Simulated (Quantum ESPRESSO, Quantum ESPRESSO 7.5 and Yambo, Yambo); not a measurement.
# Beyond one shot: PbS (Galena)

How far does self-consistency move the gap of PbS (Galena)?

Calculated with Quantum ESPRESSO 7.5 and Yambo 5.3.0; PBE and many-body steps on it, plane waves.

The database entry behind the starting cell differs from later determinations by our own check (about 0.1 % short), so it need not match the best structure at ambient conditions.

## (1) The starting structure

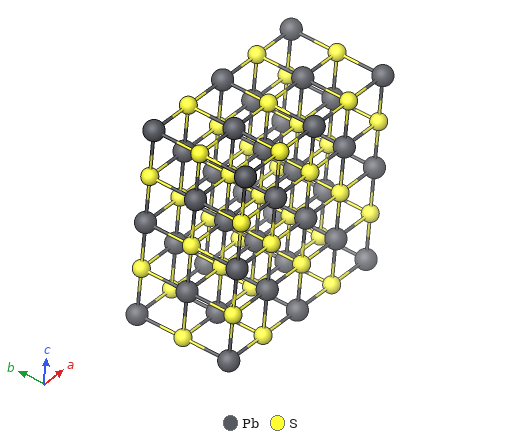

The starting structure, seen from a free direction (lead dark grey, sulfur yellow). 2×1×2 cells are drawn. This picture shows the conventional cell, with its axes. Some periodic images of atoms are drawn too.

The cell and positions come from the Crystallography Open Database and are kept as given unless a step says otherwise. Spin-orbit coupling is left out unless a step names it.

## (2) Empty states on the mesh, 4×4×4 mesh, 90 bands

This step: Quantum ESPRESSO 7.5; DFT, PBE, plane waves, norm-conserving pseudopotentials.

The sums over transitions need many empty states on a uniform mesh; this step solves for them.

pw.in

```
&control
  calculation = 'nscf'
  prefix = 'x'
  outdir = 'o'
  pseudo_dir = 'pseudo'
/
&system
  ibrav = 0
  nat = 2
  ntyp = 2
  ecutwfc = 76.0
  nbnd = 90
  force_symmorphic = .true.
/
&electrons
  conv_thr = 1e-9
  electron_maxstep = 80
  diago_full_acc = .true.
  diago_thr_init = 5e-6
/
ATOMIC_SPECIES
  Pb 207.2 Pb.upf
  S 32.06 S.upf
CELL_PARAMETERS angstrom
  0.0000000000 2.9657500000 2.9657500000
  2.9657500000 -0.0000000000 2.9657500000
  2.9657500000 2.9657500000 0.0000000000
ATOMIC_POSITIONS crystal
  Pb 0.0000000000 0.0000000000 0.0000000000
  S 0.5000000000 0.5000000000 0.5000000000
K_POINTS automatic
  4 4 4 0 0 0
```

Launch:

```sh
OMP_NUM_THREADS=1 mpirun -n 4 pw.x -nk 4 -in pw.in > pw.out
```

What it wrote:

```text
Program PWSCF v.7.5 starts

     This program is part of the open-source Quantum ESPRESSO suite
     for quantum simulation of materials; please cite
         "P. Giannozzi et al., J. Phys.:Condens. Matter 21 395502 (2009);
         "P. Giannozzi et al., J. Phys.:Condens. Matter 29 465901 (2017);
         "P. Giannozzi et al., J. Chem. Phys. 152 154105 (2020);
     in publications or presentations arising from this work. More details at

     Atomic positions and unit cell read from directory:
     o/x.save/

     Message from routine setup:
[...]
76.4654  77.5608

          k =-0.3536-0.3536 0.3536 (  3906 PWs)   bands (ev):

[...]
63.0714  63.0714  63.9241  65.5833  66.5053  66.5053  67.3584  67.9806
    68.1546  68.1546  68.3921  72.1121  72.1121  72.3331  72.3331  72.6910
    73.8994  73.8995

          k = 0.3536 0.0000 0.0000 (  3928 PWs)   bands (ev):

     [... further k-points ...]

     highest occupied, lowest unoccupied level (ev):     9.9081   10.2763

     XML data file, pseudopotentials, collected wavefunctions

=------------------------------------------------------------------------------=
   JOB DONE.
=------------------------------------------------------------------------------=
```

Elapsed: 6.8 s, on 4 MPI ranks of Arm Neoverse V1, shared host; peak memory 0.32 GiB.

Numbers from this step:

- gap: 0.3682 eV
- k of the valence top: 0, 0, -0.5
- k of the conduction bottom: 0, 0, -0.5
- least direct gap: 0.3682 eV
- k points computed: 8
- lowest point of the top converged band, above the valence top: 63.8955 eV

On this mesh the gap is 0.368 eV.

The density comes from a self-consistent run that is not shown.

## (3) Conversion and set-up

This step: Yambo 5.3.0; conversion and set-up on PBE, plane waves, norm-conserving pseudopotentials.

The states are converted to the many-body program's format and the q mesh is built.

Launch:

```sh
(cd o/x.save; p2y > p2y.log; mv SAVE ../..); yambo > setup.log
```

What it wrote:

```text
 Yambo, version 5.3.0

 [02] CORE Variables Setup
 =========================

  [02.01] Unit cells
  ==================

  Cell kind             :  FCC
  Atoms in the cell     :  Pb  S
  number of Pb atoms    :  1
  number of S  atoms    :  1

  List of atomic masses
  Mass of Pb    :  207.2000
  Mass of S     :  32.06000

  List of atomic coordinates    : [cc]
  Pb1       :  0.000000  0.000000  0.000000  order 1
  S1       :  5.604455  5.604455  5.604455  order 2

  Alat factors          :  5.604455  5.604455  5.604455 [a.u.]
  Direct lattice volume :  352.0710 [a.u.]
[...]
==========================================

 IBZ Q-points                                      :   8
 BZ  Q-points                                      :   64

 K/Q-points units:
 rlu = crystal or reduced units; cc = cartesian coordinates; iku = interal k-units

 Q [1]          [rlu]:  0.000000  0.000000  0.000000
 Q [2]          [rlu]:  0.43103E-17  0.43103E-17  0.25000
 Q [3]          [rlu]: -0.86205E-17 -0.86205E-17 -0.50000
[...]
Q [7]          [rlu]: -0.16572E-16 -0.50000     -0.50000
 Q [8]          [rlu]:  0.250000 -0.500000 -0.250000

  [03.01] X indexes
  =================

   [03.01.01] Sigma indexes
   ========================

 [06] Game Over & Game summary
```

## (4) G0W0

Now the one-shot GW correction: screening in the RPA, then the self-energy of the levels asked for.

This step: G0W0 on PBE, plane waves, norm-conserving pseudopotentials.

gw1.in

```
HF_and_locXC
gw0
dyson
ppa
em1d
rim_cut
RandQpts= 1000000
RandGvec= 1 RL
EXXRLvcs= 76 Ry
VXCRLvcs= 304 Ry
Chimod= "HARTREE"
% BndsRnXp
 1 | 90 |
%
NGsBlkXp= 11 Ry
% LongDrXp
 1 | 1 | 1 |
%
% GbndRnge
 1 | 90 |
%
DysSolver= "n"
ExtendOut
PPAPntXp= 27.21138 eV
% QPkrange
 3 | 3 | 13 | 16 |
 1 | 1 | 13 | 16 |
%
```

Launch:

```sh
OMP_NUM_THREADS=1 mpirun -n 4 yambo -F gw1.in -J gw1 -C gw1 > gw1.log
```

What it wrote:

```text
 Yambo, version 5.3.0

 [02] CORE Variables Setup
 =========================

  [... cell, symmetries and grids as in the set-up ...]

  [02.05] Energies & Occupations
  ==============================

  [X] === General ===
  [X] Electronic Temperature                        :  0.000000  0.000000 [eV K]
  [X] Bosonic    Temperature                        :  0.000000  0.000000 [eV K]
  [X] Finite Temperature mode                       : no
  [X] El. density                                   :  0.53669E+24 [cm-3]
  [X] Fermi Level                                   :  9.908065 [eV]

  [X] === Gaps and Widths ===
  [X] Conduction Band Min                           :  0.368214 [eV]
  [X] Valence Band Max                              :  0.000000 [eV]
  [X] Filled Bands                                  :  14
  [X] Empty Bands                                   :   15   90
  [X] Direct Gap                                    :  0.368214 [eV]
  [X] Direct Gap localized at k                     :  3
  [X] Indirect Gap                                  :  0.368214 [eV]
  [X] Indirect Gap between kpts                     :  3  3
  [X] Last valence band width                       :  3.438853 [eV]
  [X] 1st conduction band width                     :  4.848504 [eV]

 [03] Transferred momenta grid and indexing
 ==========================================

 IBZ Q-points                                      :   8
 BZ  Q-points                                      :   64

 K/Q-points units:
 rlu = crystal or reduced units; cc = cartesian coordinates; iku = interal k-units

 Q [1]          [rlu]:  0.000000  0.000000  0.000000
 Q [2]          [rlu]:  0.43103E-17  0.43103E-17  0.25000
 Q [3]          [rlu]: -0.86205E-17 -0.86205E-17 -0.50000
 Q [4]          [rlu]:  0.82859E-17  0.25000      0.25000
 Q [5]          [rlu]:  0.91933E-17  0.25000      0.50000
 Q [6]          [rlu]: -0.86205E-17  0.25000     -0.25000
 Q [7]          [rlu]: -0.16572E-16 -0.50000     -0.50000
 Q [8]          [rlu]:  0.250000 -0.500000 -0.250000

 [04] Coloumb potential Random Integration (RIM)
 ===============================================

  [04.01] RIM initialization
  ==========================

  * Diagonal components only detected *

  8 x (sBL volume)        :  0.088068 [a.u.]
  sBZ random points       :  1000000
  Points outside the sBZ  :   7999624
  RL volume               :  0.704546 [a.u.]
  Integrated volume       :  0.704579 [a.u.]

  [04.02] RIM integrals
  =====================

  Gamma point sphere radius             :  0.080703 [a.u.]
  Points outside the sphere             :   799635
  [Int_sBZ(q=0) 1/q^2]*(Vol_sBZ)^(-1/3) =:  7.763403
                                 should be <:  7.795600

  Summary of Coulomb integrals for non-metallic bands |Q|[au] RIM/Bare

  Q [1] 0.100000E-4 0.995870 * Q [2] 0.242726 1.064399
  Q [4] 0.280276 1.062895 * Q [6] 0.396371 1.025542
  Q [5] 0.464786 1.018794 * Q [3] 0.485453 1.016436
  Q [7] 0.560553 1.013461 * Q [8] 0.626717 1.010414

 [05] Dipoles
 ============

  [05.01] Setup: observables and procedures
  =========================================

 [06] Dynamic Dielectric Matrix (PPA)
 ====================================

 [WR./gw1//ndb.pp]---------------------------------------------------------------
  Brillouin Zone Q/K grids (IBZ/BZ)                :    8   64    8   64
  RL vectors                                       :   4909 [WF]
  Coulomb cutoff potential                         : none
  Electronic Temperature                           :  0.000000 [K]
  Bosonic    Temperature                           :  0.000000 [K]
  PPA    diel. fun.  energies                      : Perdew, Burke & Ernzerhof(X)+Perdew, Burke & Ernzerhof(C)
  wavefunctions                                    : Perdew, Burke & Ernzerhof(X)+Perdew, Burke & Ernzerhof(C)
  Global Gauge                                     : length
  X matrix size                                    :  259
  X band range                                     :    1   90
  X e/h energy range                               : -1.000000 -1.000000 [eV]
  X Time ordering                                  : R
  X Hxc Kernel                                     : HARTREE
  X Drude frequency                                :  0.000000  0.000000
  X poles                                          :  100.0000 [o/o]
  RL vectors in the sum                            :   4909
  [r,Vnl] included                                 : yes
  Field direction                                  :  0.577350E-5  0.577350E-5  0.577350E-5
  BZ energy Double Grid                            : no
  BZ energy DbGd points                            : 0
  BZ Q point size factor                           : -1.000000
  X Optical Averaged directions                    : none

 [07] Local Exchange-Correlation + Non-Local Fock
 ================================================

 [VXC] Plane waves :  31283
 [EXS] Plane waves :   3943

 QP @ state[ 1 ] K range:  1  1
 QP @ state[ 1 ] b range:  13  16
 QP @ state[ 2 ] K range:  3  3
 QP @ state[ 2 ] b range:  13  16

 [xc] Functional : Perdew, Burke & Ernzerhof(X)+Perdew, Burke & Ernzerhof(C)
 [xc] LIBXC used to calculate xc functional
  PP Number of Atomic Species                      :  2
  NLCC RL compoments                               :  31283
  PP Number of Atomic Species                      :  2
  NLCC RL compoments                               :  31283

 [xc] E_xc :  -18.16916 [Ha]
      E_xc :  -36.33831 [Ry]

  Local XC kind (lXC) : Perdew, Burke & Ernzerhof(X)+Perdew, Burke & Ernzerhof(C)
  Non-Local XC kind (nlXC) : Hartree-Fock

  Corrections @ K [1] :  [eV]
 <13|nlXC|13> = -15.58538  0.11798E-16 <13|lXC|13> = -12.64450 -0.23602E-16
 <14|nlXC|14> = -15.58537  0.14230E-16 <14|lXC|14> = -12.64450  0.000000
 <15|nlXC|15> = -7.031649 -0.17111E-18 <15|lXC|15> = -12.02605  0.47204E-16
 <16|nlXC|16> = -7.031637 -0.25721E-17 <16|lXC|16> = -12.02605  0.000000

  Corrections @ K [3] :  [eV]
 <13|nlXC|13> = -15.81710 -0.94958E-17 <13|lXC|13> = -13.03233 -0.47204E-16
 <14|nlXC|14> = -15.16527 -0.16008E-16 <14|lXC|14> = -13.95007  0.59005E-16
 <15|nlXC|15> = -6.678641  0.26350E-17 <15|lXC|15> = -9.983039  0.94408E-16
 <16|nlXC|16> = -7.283574 -0.33959E-17 <16|lXC|16> = -10.96201  0.47204E-16

 [08] Dyson equation: Newton solver
 ==================================

  [08.01] G0W0 (W PPA)
  ====================

  [  GW  ] Bands range     :    1   90
  [GW/PPA] G damping       :  0.100000 [eV]

  QP @ state[ 1 ] K range:  1  1
  QP @ state[ 1 ] b range:  13  16
  QP @ state[ 2 ] K range:  3  3
  QP @ state[ 2 ] b range:  13  16

   Sc/G bands                                       :    1   90
   Sc/G damping                                     :  0.100000 ev
   Sc bands terminator                              : no
   Sx RL components                                 :   3943

   QP @ state[ 1 ] K range                          :  1  1
   QP @ state[ 1 ] b range                          :  13  16
   QP @ state[ 2 ] K range                          :  3  3
   QP @ state[ 2 ] b range                          :  13  16
   GF energies kind                                 : Perdew, Burke & Ernzerhof(X)+Perdew, Burke & Ernzerhof(C)
   GF WF`s kind                                     : Perdew, Burke & Ernzerhof(X)+Perdew, Burke & Ernzerhof(C)
   Xs energies kind                                 : Perdew, Burke & Ernzerhof(X)+Perdew, Burke & Ernzerhof(C)
   Xs WF`s kind                                     : Perdew, Burke & Ernzerhof(X)+Perdew, Burke & Ernzerhof(C)

 [11] Game Over & Game summary
```

This step gave:

```
G0W0 gap on the points computed              : 0.5477 eV
starting gap on the mesh                     : 0.3682 eV
k of the valence top                         : 0, 0, -0.5
k of the conduction bottom                   : 0, 0, -0.5
least direct G0W0 gap on the computed points : 0.5477 eV
Z at the valence top                         : 0.7863
Z at the conduction bottom                   : 0.8091
```

The gap on the mesh goes from 0.37 eV to 0.55 eV, a correction of +0.18 eV.

## (5) evGW0, cycle 1

This step: evGW0 on PBE, plane waves, norm-conserving pseudopotentials.

gw3.in, as its differences from gw1.in of step 4:

```diff
@@ -25,4 +25,4 @@
 % QPkrange
- 3 | 3 | 13 | 16 |
- 1 | 1 | 13 | 16 |
+ 1 | 8 | 10 | 18 |
 %
+GfnQPdb= "E < ./gw2/ndb.QP"
```

Launch:

```sh
OMP_NUM_THREADS=1 mpirun -n 4 yambo -F gw3.in -J gw3,gw1_W -C gw3 > gw3.log
```

What it wrote:

```text
 Yambo, version 5.3.0

 [02] CORE Variables Setup
 =========================

  [... cell, symmetries and grids as in the set-up ...]

  [02.05] Energies & Occupations
  ==============================

  [X] === General ===
  [X] Electronic Temperature                        :  0.000000  0.000000 [eV K]
  [X] Bosonic    Temperature                        :  0.000000  0.000000 [eV K]
  [X] Finite Temperature mode                       : no
  [X] El. density                                   :  0.53669E+24 [cm-3]
  [X] Fermi Level                                   :  9.908065 [eV]

  [X] === Gaps and Widths ===
  [X] Conduction Band Min                           :  0.368214 [eV]
  [X] Valence Band Max                              :  0.000000 [eV]
  [X] Filled Bands                                  :  14
  [X] Empty Bands                                   :   15   90
  [X] Direct Gap                                    :  0.368214 [eV]
  [X] Direct Gap localized at k                     :  3
  [X] Indirect Gap                                  :  0.368214 [eV]
  [X] Indirect Gap between kpts                     :  3  3
  [X] Last valence band width                       :  3.438853 [eV]
  [X] 1st conduction band width                     :  4.848504 [eV]

 [03] Transferred momenta grid and indexing
 ==========================================

 IBZ Q-points                                      :   8
 BZ  Q-points                                      :   64

 K/Q-points units:
 rlu = crystal or reduced units; cc = cartesian coordinates; iku = interal k-units

 Q [1]          [rlu]:  0.000000  0.000000  0.000000
 Q [2]          [rlu]:  0.43103E-17  0.43103E-17  0.25000
 Q [3]          [rlu]: -0.86205E-17 -0.86205E-17 -0.50000
[...]
[G+QP] Indirect Gap                               :  0.547722 [eV]
  [G+QP] Indirect Gap between kpts                  :  3  3
  [G+QP] Last valence band width                    :  3.763139 [eV]
  [G+QP] 1st conduction band width                  :  5.230043 [eV]

  [coarse-grid] Minimum Bare Gap        [ev]:  0.368214
  [coarse-grid] Minimum Gap Correction  [ev]:  0.179509

  Eqp @ K [1]
  -136.3629  -79.5833  -79.5833  -79.5833  -16.6991  -16.6991  -16.6991  -16.6834
  -16.68342 -13.49631  -6.09851  -2.41552  -2.41551  -2.41552   5.77777   5.77777
   5.777790  7.013984  7.081940  7.081940  9.048358  9.437485  9.437485  9.674567
[...]
Eqp @ K [2]
[...]
Eqp @ K [3]
[...]
Eqp @ K [4]
[...]
Eqp @ K [5]
[...]
[... 2 further k-points ...]
  Eqp @ K [8]
[...]
4.99833   8.58728   8.52994  12.29180  12.46909  13.13744  14.83565  14.83565
   16.02307  18.06376  18.06376  18.18721  18.24705  20.93468  21.79511  22.80748

 [07] Dipoles
 ============

  [07.01] Setup: observables and procedures
  =========================================

 [08] Dynamic Dielectric Matrix (PPA)
 ====================================

   Sc/G bands                                       :    1   90
   Sc/G damping                                     :  0.100000 ev
   Sc bands terminator                              : no
   Sx RL components                                 :   3943

   QP @ state[ 1 ] K range                          :   1   8
   QP @ state[ 1 ] b range                          :  10  18
   GF energies kind                                 : Perdew, Burke & Ernzerhof(X)+Perdew, Burke & Ernzerhof(C)+ E < ./gw2/ndb.QP + @E Fit
   GF WF`s kind                                     : Perdew, Burke & Ernzerhof(X)+Perdew, Burke & Ernzerhof(C)
   Xs energies kind                                 : Perdew, Burke & Ernzerhof(X)+Perdew, Burke & Ernzerhof(C)
   Xs WF`s kind                                     : Perdew, Burke & Ernzerhof(X)+Perdew, Burke & Ernzerhof(C)

 [13] Game Over & Game summary
```

Numbers from this step:

```
quasiparticle gap on the mesh                         : 0.5740 eV
gap of the density functional on the mesh             : 0.3682 eV
k of the valence top                                  : 0, 0, -0.5
k of the conduction bottom                            : 0, 0, -0.5
least direct quasiparticle gap on the computed points : 0.5740 eV
Z at the valence top                                  : 0.7886
Z at the conduction bottom                            : 0.8124
```

Against G0W0 in Yambo (4×4×4 mesh, 90 bands, screening to 149.7 eV, Godby-Needs plasmon pole), the gap moves by +0.026 eV.

The program's own table gives 0.608 eV, which is too large where the input levels are shifted: this version takes Σc at the unshifted level E₀, yet steps from the shifted one. The value above is the Newton step from E₀, E₀ + Z(Σc + Σx − Vxc), rebuilt from the printed columns.

## (6) evGW0, cycle 2

The corrected levels of the last cycle go back in.

gw4.in, as its differences from gw3.in of step 5:

```diff
@@ -27,2 +27,2 @@
 %
-GfnQPdb= "E < ./gw2/ndb.QP"
+GfnQPdb= "E < ./gw3_fix/ndb.QP"
```

Launch:

```sh
OMP_NUM_THREADS=1 mpirun -n 4 yambo -F gw4.in -J gw4,gw1_W -C gw4 > gw4.log
```

What it wrote:

```text
 Yambo, version 5.3.0

 [02] CORE Variables Setup
 =========================

  [... cell, symmetries and grids as in the set-up ...]

  [02.05] Energies & Occupations
  ==============================

  [X] === General ===
  [X] Electronic Temperature                        :  0.000000  0.000000 [eV K]
  [X] Bosonic    Temperature                        :  0.000000  0.000000 [eV K]
  [X] Finite Temperature mode                       : no
  [X] El. density                                   :  0.53669E+24 [cm-3]
[...]
Sx RL components                                 :   3943

   QP @ state[ 1 ] K range                          :   1   8
   QP @ state[ 1 ] b range                          :  10  18
   GF energies kind                                 : Perdew, Burke & Ernzerhof(X)+Perdew, Burke & Ernzerhof(C)+ E < ./gw2/ndb.QP + @E Fit+ E < ./gw3_fix/
   GF WF`s kind                                     : Perdew, Burke & Ernzerhof(X)+Perdew, Burke & Ernzerhof(C)
   Xs energies kind                                 : Perdew, Burke & Ernzerhof(X)+Perdew, Burke & Ernzerhof(C)
   Xs WF`s kind                                     : Perdew, Burke & Ernzerhof(X)+Perdew, Burke & Ernzerhof(C)

 [13] Game Over & Game summary
```

This step gave:

- quasiparticle gap on the mesh: 0.5772 eV
- gap of the density functional on the mesh: 0.3682 eV
- k of the valence top: 0, 0, -0.5
- k of the conduction bottom: 0, 0, -0.5
- least direct quasiparticle gap on the computed points: 0.5772 eV

Against the cycle before, the gap moves by +0.003 eV.

The program's own table gives 0.616 eV, which is too large where the input levels are shifted: this version takes Σc at the unshifted level E₀, yet steps from the shifted one. The value above is the Newton step from E₀, E₀ + Z(Σc + Σx − Vxc), rebuilt from the printed columns.

[end of part 1 of 2]

[Paths, hosts, dates, memory and timing lines, banners, echoed tables and standing remarks are left out of the program output.]

[Logs are printed without paths, hosts, clocks, repeated set-up lines and the standing remarks that a program may print on its own settings, such as how far it seeks lower states.]

[Runs of the session that timed out or met a known fault of the program may be left out.]

[Hosts, paths, dates, database ids (printed as entryN), source tags and the programs' standing remarks are cut or masked in the printed files.]
